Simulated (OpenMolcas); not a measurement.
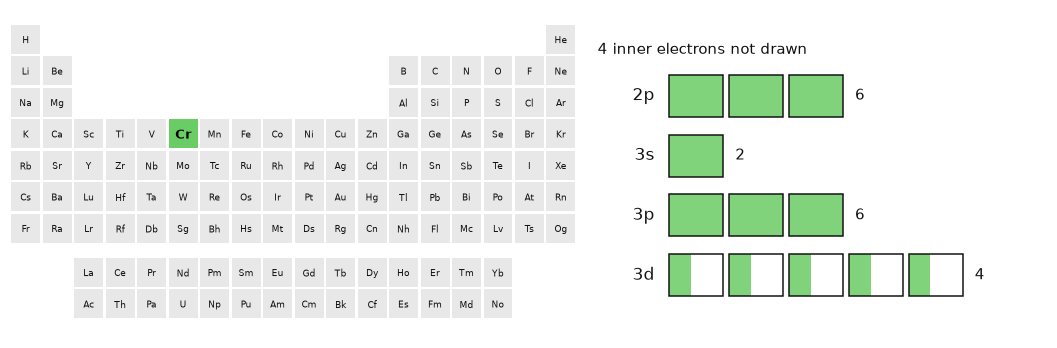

Left, the place of chromium in the periodic table; right, the outer shells of the leading configuration of the lowest level: a box for each of the 2l + 1 orbitals, shaded by the share of the shell that is filled, with the electron count at the right.

Multiconfigurational calculation: Cr²⁺ (part 1 of 2)

Cr²⁺, among 5 point charges of −2 e at 1.9 Å, trigonal bipyramid (D3h), axial distortion 1.04, whose field is part of the energies. Computed at this level: state-averaged CASSCF, active space 4 electrons in the shell 3d, basis ANO-RCC-VDZP, DKH2 scalar Hamiltonian, spin-orbit coupling by RASSI with atomic mean-field integrals (OpenMolcas).

Input:
```
&GATEWAY
Coord
1

Cr 0.0 0.0 0.0
Basis=ANO-RCC-VDZP
Group=NoSym
NoMove
AngMom=0.0 0.0 0.0
AMFI
XField
5 Angstrom 0
1.900000 0.000000 0.000000 -2.000000
-0.950000 1.645448 0.000000 -2.000000
-0.950000 -1.645448 0.000000 -2.000000
0.000000 0.000000 1.976000 -2.000000
0.000000 0.000000 -1.976000 -2.000000
&SEWARD
&RASSCF
FileOrb=start.orb
Symmetry=1
Spin=5
nActEl=4 0 0
Inactive=9
Ras2=5
CIRoot=5 5 1
SDav=5
CIMx=300
Iter=120 100
PrWF=0.3
OrbListing=Nothing
MaxOrb=0
>>> COPY $Project.JobIph JOB001
&RASSCF
FileOrb=start.orb
Symmetry=1
Spin=3
nActEl=4 0 0
Inactive=9
Ras2=5
CIRoot=45 45 1
SDav=45
CIMx=300
Iter=120 100
PrWF=0.3
OrbListing=Nothing
MaxOrb=0
>>> COPY $Project.JobIph JOB002
&RASSCF
FileOrb=start.orb
Symmetry=1
Spin=1
nActEl=4 0 0
Inactive=9
Ras2=5
CIRoot=50 50 1
SDav=50
CIMx=300
Iter=120 100
PrWF=0.3
OrbListing=Nothing
MaxOrb=0
>>> COPY $Project.JobIph JOB003
&RASSI
NrOfJobIphs=3 5 45 50
1 2 3 4 5
1 2 3 4 5 6 7 8 9 10 11 12 13 14 15 16 17 18 19 20 21 22 23 24 25 26 27
28 29 30 31 32 33 34 35 36 37 38 39 40 41 42 43 44 45
1 2 3 4 5 6 7 8 9 10 11 12 13 14 15 16 17 18 19 20 21 22 23 24 25 26 27
28 29 30 31 32 33 34 35 36 37 38 39 40 41 42 43 44 45 46 47 48 49 50
IphNames
JOB001
JOB002
JOB003
EJob
SpinOrbit
DIPRint=1.0
SOCoupling=1000.0
Subsets=2
Property=9
'ANGMOM' 1 'ANGMOM' 2 'ANGMOM' 3 'MLTPL  1' 1 'MLTPL  1' 2 'MLTPL  1' 3
'AMFI' 1 'AMFI' 2 'AMFI' 3
SOProperty=3
'ANGMOM' 1 'ANGMOM' 2 'ANGMOM' 3
```

The file start.orb holds starting orbitals from an earlier step. A driver script formed the levels outside the program, from RASSI's spin-orbit matrix and the active-space energies, averaged over the components of each term or state.

Launched with:
```bash
OMP_NUM_THREADS=1 MOLCAS_MEM=1689 MOLCAS_PROJECT=a pymolcas a.inp > a.log  # once for each step of the input, in one work folder
```

Log (extracts):
```
--- SEWARD ---
Basis set label: CR.ANO-RCC...5S4P2D1F.

      Electronic valence basis set:
      ------------------
      Associated Effective Charge  24.000000 au
      Associated Actual Charge     24.000000 au
      Nuclear Model: Point charge

      Shell  nPrim  nBasis  Cartesian Spherical Contaminant
         s      21       5        X
         p      15       4        X
         d      10       2                 X
         f       6       1                 X
                  Relativistic Douglas-Kroll-Hess integrals:
                    - DKH order of Hamiltonian: 2
                    - DKH order of Properties : 0
                  Atomic mean-field integrals
--- RASSCF ---
Wave function specifications:
      -----------------------------

      Number of closed shell electrons          18
      Number of electrons in active shells       4
      Max number of holes in RAS1 space          0
      Max nr of electrons in RAS3 space          0
      Number of inactive orbitals                9
      Number of active orbitals                  5
      Number of secondary orbitals              20
      Spin quantum number                      2.0
      State symmetry                             1
Orbital specifications:
      -----------------------

      Symmetry species                           1
                                                 a
      Frozen orbitals                            0
      Inactive orbitals                          9
      Active orbitals                            5
      RAS1 orbitals                              0
      RAS2 orbitals                              5
      RAS3 orbitals                              0
      Secondary orbitals                        20
      Deleted orbitals                           0
      Number of basis functions                 34
      Number of CSFs                             5
      Number of root(s) required                 5
      Iter CI   SX   CI       RASSCF       Energy    max ROT     max BLB   max BLB  Level Ln srch  Step   QN
          iter iter root      energy       change     param      element    value   shift minimum  type update
 Nr of preliminary CI iterations:   1
      Total energies have been shifted. Add                -1000.00 au
        1   1    9    0   -54.29467114    0.00E+00  -1.22E-01*   9  22 1 -1.74E-01*  0.44   0.00    SX    NO
        2   1    9    0   -54.36312771   -6.85E-02* -6.44E-02    7  20 1  1.17E-01*  0.59   0.00    SX    NO
        3   1    9    0   -54.37606523   -1.29E-02*  3.12E-02    9  22 1 -3.06E-02*  0.53   0.00    SX    NO
        4   1    8    0   -54.37925500   -3.19E-03* -2.29E-02   10  18 1 -1.21E-02*  0.54   0.00    SX    NO
        5   1    8    0   -54.38029990   -1.04E-03*  2.99E-02    8  21 1 -7.14E-03*  0.53   1.70    QN   YES
        6   1    8    0   -54.38093188   -6.32E-04* -5.12E-03    8  21 1 -4.49E-03*  0.53   1.19    QN   YES
        7   1    7    0   -54.38096657   -3.47E-05* -1.51E-03    8  21 1 -7.80E-04*  0.53   1.20    QN   YES
        8   1    7    0   -54.38097010   -3.53E-06* -1.03E-03   12  25 1 -3.38E-04*  0.53   1.39    QN   YES
        9   1    6    0   -54.38097085   -7.55E-07* -6.59E-04    7  20 1  1.65E-04*  0.53   1.31    QN   YES
       10   1    6    0   -54.38097103   -1.82E-07* -4.15E-04   12  15 1  7.72E-05   0.53   1.63    LS   YES
       11   1    6    0   -54.38097107   -3.19E-08* -1.43E-04   12  25 1  1.03E-04*  0.53   1.00    QN   YES
       12   1    5    0   -54.38097111   -4.27E-08* -1.16E-04   12  25 1  4.06E-05   0.53   1.66    QN   YES
       13   1    4    0   -54.38097112   -8.66E-09  -4.43E-06    9  22 1 -6.61E-06   0.53   1.02    QN   YES
      Convergence after 13 iterations
       14   1    4    0   -54.38097112   -5.64E-11  -4.43E-06    9  22 1 -1.99E-06   0.53   1.02    QN   YES
      Natural orbitals and occupation numbers for root  1
      sym 1:   1.000000   1.000000  -0.000000   1.000000   1.000000
      Natural orbitals and occupation numbers for root  2
      sym 1:   1.000000   1.000000  -0.000000   1.000000   1.000000
      Natural orbitals and occupation numbers for root  3
      sym 1:   1.000000  -0.000000   1.000000   1.000000   1.000000
::    RASSCF root number  1 Total energy:  -1054.41190104
::    RASSCF root number  2 Total energy:  -1054.37742800
::    RASSCF root number  3 Total energy:  -1054.37742799
::    RASSCF root number  4 Total energy:  -1054.36904928
::    RASSCF root number  5 Total energy:  -1054.36904928
--- RASSCF ---
Wave function specifications:
      -----------------------------

      Number of closed shell electrons          18
      Number of electrons in active shells       4
      Max number of holes in RAS1 space          0
      Max nr of electrons in RAS3 space          0
      Number of inactive orbitals                9
      Number of active orbitals                  5
      Number of secondary orbitals              20
      Spin quantum number                      1.0
      State symmetry                             1
Orbital specifications:
      -----------------------

      Symmetry species                           1
                                                 a
      Frozen orbitals                            0
      Inactive orbitals                          9
      Active orbitals                            5
      RAS1 orbitals                              0
      RAS2 orbitals                              5
      RAS3 orbitals                              0
      Secondary orbitals                        20
      Deleted orbitals                           0
      Number of basis functions                 34
      Number of CSFs                            45
      Number of root(s) required                45
      Iter CI   SX   CI       RASSCF       Energy    max ROT     max BLB   max BLB  Level Ln srch  Step   QN
          iter iter root      energy       change     param      element    value   shift minimum  type update
 Nr of preliminary CI iterations:   1
      Total energies have been shifted. Add                -1000.00 au
        1   1    8    0   -54.25064133    0.00E+00   1.46E-02   11  24 1 -1.61E-02*  0.50   0.00    SX    NO
        2   1    8    0   -54.25207322   -1.43E-03*  4.49E-03    8  21 1 -2.06E-02*  0.48   0.00    SX    NO
        3   1    8    0   -54.25232859   -2.55E-04*  4.79E-03    3  21 1 -2.26E-03*  0.48   0.00    SX    NO
        4   1    8    0   -54.25239684   -6.82E-05*  3.16E-03    8  21 1 -3.61E-03*  0.48   0.00    SX    NO
        5   1    7    0   -54.25242349   -2.67E-05*  6.83E-03   12  15 1  1.04E-03*  0.48   1.65    QN   YES
        6   1    7    0   -54.25244848   -2.50E-05*  3.04E-03    7  20 1  1.44E-03*  0.47   1.45    LS   YES
        7   1    7    0   -54.25245115   -2.67E-06*  1.20E-03    7  20 1  1.93E-03*  0.47   1.01    QN   YES
        8   1    7    0   -54.25245481   -3.66E-06*  1.35E-03    8  21 1  7.03E-04*  0.47   2.13    LS   YES
        9   1    7    0   -54.25245625   -1.44E-06* -6.11E-04    9  22 1 -7.03E-04*  0.47   1.00    QN   YES
       10   1    6    0   -54.25245706   -8.15E-07* -4.76E-04    9  22 1 -3.19E-04*  0.47   1.78    LS   YES
       11   1    6    0   -54.25245726   -1.94E-07* -8.80E-05   11  24 1 -1.21E-04*  0.47   1.00    QN   YES
       12   1    5    0   -54.25245732   -6.36E-08* -5.55E-05   11  24 1 -4.52E-05   0.47   1.56    QN   YES
       13   1    4    0   -54.25245733   -9.65E-09   1.13E-06    9  22 1  2.66E-06   0.47   1.00    QN   YES
      Convergence after 13 iterations
       14   1    4    0   -54.25245733   -1.68E-11   1.13E-06    9  22 1  7.62E-07   0.47   1.00    QN   YES
      Natural orbitals and occupation numbers for root  1
      sym 1:   0.979870   0.983007   0.037161   0.999230   1.000732
      Natural orbitals and occupation numbers for root  2
      sym 1:   0.981451   0.981429   0.037158   1.000732   0.999230
      Natural orbitals and occupation numbers for root  3
      sym 1:   0.779403   1.208538   0.024118   0.779402   1.208538
::    RASSCF root number  1 Total energy:  -1054.32329247
::    RASSCF root number  2 Total energy:  -1054.32329247
::    RASSCF root number  3 Total energy:  -1054.32124534
::    RASSCF root number  4 Total energy:  -1054.31934720
::    RASSCF root number  5 Total energy:  -1054.30991152
::    RASSCF root number  6 Total energy:  -1054.30978597
::    RASSCF root number  7 Total energy:  -1054.30978597
::    RASSCF root number  8 Total energy:  -1054.30664100
::    RASSCF root number  9 Total energy:  -1054.30664100
::    RASSCF root number 10 Total energy:  -1054.30079018
::    RASSCF root number 11 Total energy:  -1054.29451526
::    RASSCF root number 12 Total energy:  -1054.29379879
::    RASSCF root number 13 Total energy:  -1054.29379879
::    RASSCF root number 14 Total energy:  -1054.29128167
::    RASSCF root number 15 Total energy:  -1054.29128166
::    RASSCF root number 16 Total energy:  -1054.28622988
::    RASSCF root number 17 Total energy:  -1054.28568228
::    RASSCF root number 18 Total energy:  -1054.28568227
::    RASSCF root number 19 Total energy:  -1054.28415311
::    RASSCF root number 20 Total energy:  -1054.28334645
::    RASSCF root number 21 Total energy:  -1054.28334645
::    RASSCF root number 22 Total energy:  -1054.27272723
::    RASSCF root number 23 Total energy:  -1054.27272723
::    RASSCF root number 24 Total energy:  -1054.26886546
::    RASSCF root number 25 Total energy:  -1054.26886546
::    RASSCF root number 26 Total energy:  -1054.26698353
::    RASSCF root number 27 Total energy:  -1054.26698353
::    RASSCF root number 28 Total energy:  -1054.25433284
::    RASSCF root number 29 Total energy:  -1054.25099464
::    RASSCF root number 30 Total energy:  -1054.24925520
--- RASSCF ---
Wave function specifications:
      -----------------------------

      Number of closed shell electrons          18
      Number of electrons in active shells       4
      Max number of holes in RAS1 space          0
      Max nr of electrons in RAS3 space          0
      Number of inactive orbitals                9
      Number of active orbitals                  5
      Number of secondary orbitals              20
      Spin quantum number                      0.0
      State symmetry                             1
Orbital specifications:
      -----------------------

      Symmetry species                           1
                                                 a
      Frozen orbitals                            0
      Inactive orbitals                          9
      Active orbitals                            5
      RAS1 orbitals                              0
      RAS2 orbitals                              5
      RAS3 orbitals                              0
      Secondary orbitals                        20
      Deleted orbitals                           0
      Number of basis functions                 34
      Number of CSFs                            50
      Number of root(s) required                50
      Iter CI   SX   CI       RASSCF       Energy    max ROT     max BLB   max BLB  Level Ln srch  Step   QN
          iter iter root      energy       change     param      element    value   shift minimum  type update
 Nr of preliminary CI iterations:   1
      Total energies have been shifted. Add                -1000.00 au
        1   1    7    0   -54.18913112    0.00E+00   7.13E-03   14  26 1 -7.32E-03*  0.47   0.00    SX    NO
        2   1    8    0   -54.18948968   -3.59E-04*  3.10E-03    7  20 1 -1.06E-02*  0.46   0.00    SX    NO
        3   1    8    0   -54.18956367   -7.40E-05* -3.50E-03    9  22 1  1.33E-03*  0.46   0.00    SX    NO
        4   1    7    0   -54.18958902   -2.54E-05*  2.39E-03    8  21 1 -2.07E-03*  0.46   0.00    SX    NO
        5   1    7    0   -54.18960175   -1.27E-05*  6.75E-03   12  15 1  8.31E-04*  0.46   1.91    QN   YES
        6   1    7    0   -54.18961958   -1.78E-05*  3.61E-03    8  21 1  1.38E-03*  0.45   1.54    LS   YES
        7   1    7    0   -54.18962210   -2.52E-06*  1.01E-03    8  21 1  1.94E-03*  0.45   1.01    QN   YES
        8   1    7    0   -54.18962496   -2.86E-06*  8.33E-04    8  21 1  6.91E-04*  0.45   1.82    LS   YES
        9   1    6    0   -54.18962569   -7.32E-07* -5.07E-04    9  22 1 -3.61E-04*  0.45   1.00    QN   YES
       10   1    6    0   -54.18962614   -4.49E-07* -4.00E-04    9  22 1 -1.85E-04*  0.45   1.79    LS   YES
       11   1    5    0   -54.18962625   -1.09E-07*  4.74E-05    6  16 1 -5.87E-05   0.45   1.00    QN   YES
       12   1    5    0   -54.18962627   -1.83E-08* -2.62E-05    8  18 1  1.96E-05   0.45   1.55    QN   YES
       13   1    3    0   -54.18962627   -2.75E-09  -7.12E-07    9  22 1  1.52E-06   0.45   1.00    QN   YES
      Convergence after 13 iterations
       14   1    3    0   -54.18962627   -6.82E-12  -7.12E-07    9  22 1  4.28E-07   0.45   1.00    QN   YES
      Natural orbitals and occupation numbers for root  1
      sym 1:   0.988818   0.988819   0.000337   1.011013   1.011013
      Natural orbitals and occupation numbers for root  2
      sym 1:   0.999536   0.999537   0.000927   1.000000   1.000000
      Natural orbitals and occupation numbers for root  3
      sym 1:   0.787979   0.787979   0.041250   1.191396   1.191396
::    RASSCF root number  1 Total energy:  -1054.28556622
::    RASSCF root number  2 Total energy:  -1054.28520775
::    RASSCF root number  3 Total energy:  -1054.27858856
::    RASSCF root number  4 Total energy:  -1054.27422804
::    RASSCF root number  5 Total energy:  -1054.27422804
::    RASSCF root number  6 Total energy:  -1054.27238768
::    RASSCF root number  7 Total energy:  -1054.27081455
::    RASSCF root number  8 Total energy:  -1054.26770686
::    RASSCF root number  9 Total energy:  -1054.26770686
::    RASSCF root number 10 Total energy:  -1054.25773928
::    RASSCF root number 11 Total energy:  -1054.25773928
::    RASSCF root number 12 Total energy:  -1054.25550981
::    RASSCF root number 13 Total energy:  -1054.25501509
::    RASSCF root number 14 Total energy:  -1054.25501509
::    RASSCF root number 15 Total energy:  -1054.24924779
::    RASSCF root number 16 Total energy:  -1054.24924779
::    RASSCF root number 17 Total energy:  -1054.24232533
::    RASSCF root number 18 Total energy:  -1054.23890492
::    RASSCF root number 19 Total energy:  -1054.23718278
::    RASSCF root number 20 Total energy:  -1054.23718278
::    RASSCF root number 21 Total energy:  -1054.22861684
::    RASSCF root number 22 Total energy:  -1054.22861683
::    RASSCF root number 23 Total energy:  -1054.22196943
::    RASSCF root number 24 Total energy:  -1054.22059976
::    RASSCF root number 25 Total energy:  -1054.21409654
::    RASSCF root number 26 Total energy:  -1054.21207768
::    RASSCF root number 27 Total energy:  -1054.21207768
::    RASSCF root number 28 Total energy:  -1054.20761191
::    RASSCF root number 29 Total energy:  -1054.20703286
::    RASSCF root number 30 Total energy:  -1054.20703286
```

(Continued in part 2.) Outcome of the run: converged.

Timing: the OpenMolcas run behind this took 23 s (wall time) on one thread of Arm Neoverse V2. The host was shared, so the time is rough.
